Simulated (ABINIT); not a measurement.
# KIO3 (R3): RPA correlation energy against the basis, part 2 of 2

How does the RPA correlation energy of KIO3 (R3) approach its basis limit?

ABINIT 10.8.3; PBEsol and many-body steps on it, plane waves.

So far. Step 2 (Empty states on the mesh, 2×2×2 mesh, 320 bands): On this mesh the gap is 2.457 eV. Step 3 (RPA energy: 2×2×2 mesh, 62 bands, screening to 43.5 eV): Local fields lower ε∞ by 14 %. On a Γ-centred mesh this coarse the value itself is usually too large, while a short band sum pulls it down.

## 5. RPA energy: 2×2×2 mesh, 196 bands, screening to 108.8 eV

Level of this step: RPA screening on PBEsol, plane waves, norm-conserving pseudopotentials (ABINIT).

Input file run.abi:

```
acell 3*1.0 Angstrom
rprim 
  3.155098949409 1.821597227778 2.678999402088
  -3.155098949409 1.821597227778 2.678999402088
  0.000000000000 -3.643194455506 2.678999402123
ntypat 3
znucl 19 53 8
natom 5
typat 1 2 3 3 3
xred 
  0.505789000000 0.505789000000 0.505789000000
  0.004742000000 0.004742000000 0.004742000000
  0.599984000000 0.035378000000 0.057337000000
  0.035378000000 0.057337000000 0.599984000000
  0.057337000000 0.599984000000 0.035378000000
pp_dirpath "pseudos"
pseudos "K.upf, I.upf, O.upf"
ecut 36
ngkpt 2 2 2
nshiftk 1
shiftk 0 0 0
kptopt 1
chksymbreak 0
istwfk *1
occopt 1
irdwfk 1
optdriver 3
nband 196
ecuteps 4
inclvkb 2
awtr 1
symchi 1
gwcalctyp 1
nfreqre 0
nfreqim 8
gwrpacorr 1
indata_prefix "in"
outdata_prefix "out"
tmpdata_prefix "tmp"
```

Run with:

```console
$ OMP_NUM_THREADS=1 mpirun -n 4 abinit run.abi > log
```

Numbers of over 12 decimals in the logs are rounded to 6 here.

Output:

```text
.Version 10.8.3 of ABINIT. v10.8.2 released Aug 2026.

 Symmetries : space group R3 (#146); Bravais hR (rhombohedral)
[... echo of the input left out ...]
== DATASET  1 ==================================================================
-   mpi_nproc: 4, omp_nthreads: 1 (-1 if OMP is not activated)

--- !DatasetInfo
iteration_state: {dtset: 1, }
dimensions: {natom: 5, nkpt: 4, mband: 196, nsppol: 1, nspinor: 1, nspden: 1, mpw: 6433, }
cutoff_energies: {ecut:  36.0, pawecutdg:  -1.0, }
[...]
[... chi0 elements left out ...]
  [... further frequencies ...]

 For q-point:  0.000010 0.000020 0.000030
  dielectric constant =   4.3034
  dielectric constant without local fields =   5.0921

  Average fulfillment of the sum rule on Im[epsilon] for q-point    1 :     74.99  [%]
[... wings left out ...]
  q-point number  2        q = ( 0.500000, 0.000000, 0.000000) [r.l.u.]
--------------------------------------------------------------------------------
[... chi0 elements left out ...]
  [... further frequencies ...]

  Average fulfillment of the sum rule on Im[epsilon] for q-point    2 :     79.49  [%]

 [... 2 further q-points ...]
```

Run time: 61 s. Hardware: 4 MPI ranks of Intel Xeon Platinum 8259CL at 2.50GHz (Skylake/Cascade Lake), shared host; peak memory 1.1 GiB.

Numbers from this step:

- ε∞ with local fields, on this mesh, along the program's q direction: 4.303
- the same without local fields: 5.092
- plasma frequency: 22.53 eV
- plane waves in the screening matrix: 251
- RPA correlation energy: -34.80 eV

## 6. RPA energy: 2×2×2 mesh, 292 bands, screening to 144.2 eV

run.abi, as its differences from that of step 5:

```diff
@@ -27,4 +27,4 @@
 optdriver 3
-nband 196
-ecuteps 4
+nband 292
+ecuteps 5.3
 inclvkb 2
```

Output:

```text
.Version 10.8.3 of ABINIT. v10.8.2 released Aug 2026.

 Symmetries : space group R3 (#146); Bravais hR (rhombohedral)
[... echo of the input left out ...]
== DATASET  1 ==================================================================
-   mpi_nproc: 4, omp_nthreads: 1 (-1 if OMP is not activated)

--- !DatasetInfo
iteration_state: {dtset: 1, }
dimensions: {natom: 5, nkpt: 4, mband: 292, nsppol: 1, nspinor: 1, nspden: 1, mpw: 6433, }
cutoff_energies: {ecut:  36.0, pawecutdg:  -1.0, }
[...]
[... chi0 elements left out ...]
  [... further frequencies ...]

 For q-point:  0.000010 0.000020 0.000030
  dielectric constant =   4.2884
  dielectric constant without local fields =   5.0939

  Average fulfillment of the sum rule on Im[epsilon] for q-point    1 :     82.32  [%]
[... wings left out ...]
  q-point number  2        q = ( 0.500000, 0.000000, 0.000000) [r.l.u.]
--------------------------------------------------------------------------------
[... chi0 elements left out ...]
  [... further frequencies ...]

  Average fulfillment of the sum rule on Im[epsilon] for q-point    2 :     85.58  [%]

 [... 2 further q-points ...]
```

Elapsed: 2 min, on 4 MPI ranks; peak memory 1.3 GiB; 8.1 min of CPU time.

This step gave:

- ε∞ with local fields, on this mesh, along the program's q direction: 4.288
- the same without local fields: 5.094
- plasma frequency: 22.53 eV
- plane waves in the screening matrix: 365
- RPA correlation energy: -40.17 eV

## 7. RPA energy: 2×2×2 mesh, 114 bands, screening to 136.1 eV, 2 frequencies

run.abi, as its differences from that of step 6:

```diff
@@ -27,4 +27,4 @@
 optdriver 3
-nband 292
-ecuteps 5.3
+nband 114
+ecuteps 5
 inclvkb 2
@@ -34,3 +34,3 @@
 nfreqre 0
-nfreqim 8
+nfreqim 2
 gwrpacorr 1
```

Output:

```text
.Version 10.8.3 of ABINIT. v10.8.2 released Aug 2026.

 Symmetries : space group R3 (#146); Bravais hR (rhombohedral)
[... echo of the input left out ...]
== DATASET  1 ==================================================================
-   mpi_nproc: 4, omp_nthreads: 1 (-1 if OMP is not activated)

--- !DatasetInfo
iteration_state: {dtset: 1, }
dimensions: {natom: 5, nkpt: 4, mband: 114, nsppol: 1, nspinor: 1, nspden: 1, mpw: 6433, }
cutoff_energies: {ecut:  36.0, pawecutdg:  -1.0, }
[...]
[... chi0 elements left out ...]
  [... further frequencies ...]

 For q-point:  0.000010 0.000020 0.000030
  dielectric constant =   4.2805
  dielectric constant without local fields =   5.0846

  Average fulfillment of the sum rule on Im[epsilon] for q-point    1 :     60.05  [%]
[... wings left out ...]
  q-point number  2        q = ( 0.500000, 0.000000, 0.000000) [r.l.u.]
--------------------------------------------------------------------------------
[... chi0 elements left out ...]
  [... further frequencies ...]

  Average fulfillment of the sum rule on Im[epsilon] for q-point    2 :     67.16  [%]

 [... 2 further q-points ...]
```

The job ended after 39 s (4 MPI ranks; peak memory 0.85 GiB).

Numbers from this step:

* ε∞ with local fields, on this mesh, along the program's q direction: 4.280
* the same without local fields: 5.085
* plasma frequency: 22.53 eV
* plane waves in the screening matrix: 347
* RPA correlation energy: -30.72 eV

## 8. The rungs together

Times are wall times on 4 MPI ranks of Intel Xeon Platinum 8259CL at 2.50GHz (Skylake/Cascade Lake), shared host, good to a factor of about two.

```tsv
bands	cutoff (eV)	plane waves	frequencies	E_c (eV/atom)	time
62	43.5	63	8	-3.096	14 s
114	70.7	123	8	-5.005	24 s
196	108.8	251	8	-6.961	61 s
292	144.2	365	8	-8.034	2 min
114	136.1	347	2	-6.143	39 s
```

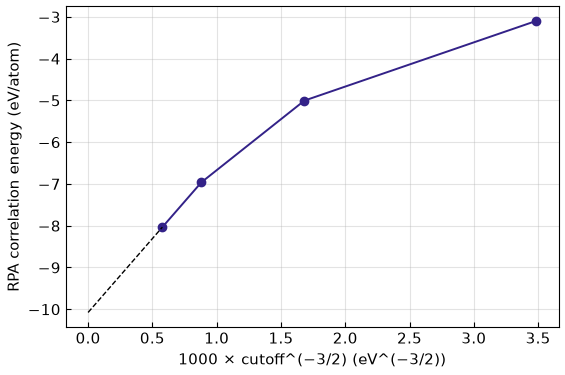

Correlation energy against the cutoff to the power −3/2; dashed, the line to the limit.

## 9. Results

```yaml
2x2x2_mesh_62_bands_screening_to_43p5_ev: -3.096 eV/atom
2x2x2_mesh_114_bands_screening_to_70p7_ev: -5.005 eV/atom
2x2x2_mesh_196_bands_screening_to_108p8_ev: -6.961 eV/atom
2x2x2_mesh_292_bands_screening_to_144p2_ev: -8.034 eV/atom
limit_by_the_two_highest_rungs: -10.08 eV/atom
```

Rows off the diagonal of bands and cutoff are checks and stay out of the ladder. The energy is still falling: −1.074 eV/atom over the last rung. A line in cutoff^(−3/2) puts the limit near -10.08 eV/atom, 25 % beyond the top rung; the pair below gives -9.11, so the estimate is rough. The value holds the valence electrons of these pseudopotentials alone, on one mesh; differences between structures converge far faster than the total.

[Paths, hosts, dates, memory and timing lines, banners, echoed tables and standing remarks are left out of the program output.]

[Logs are printed without paths, hosts, clocks, repeated set-up lines and the standing remarks that a program may print on its own settings, such as how far it seeks lower states.]

[Runs of the session that timed out or met a known fault of the program may be left out.]

[Hosts, paths, dates, database ids (printed as entryN), source tags and the programs' standing remarks are cut or masked in the printed files.]

[G0W0 gaps are taken among the corrected bands and points alone; a level outside them can change the order at an edge.]

[Where the unnamed code stands beside ABINIT at settings called matched, ABINIT's density can come from a denser mesh and the files from another edition; pairs whose starting gaps differed by over 0.03 eV were left out, so agreement reads better than it is.]
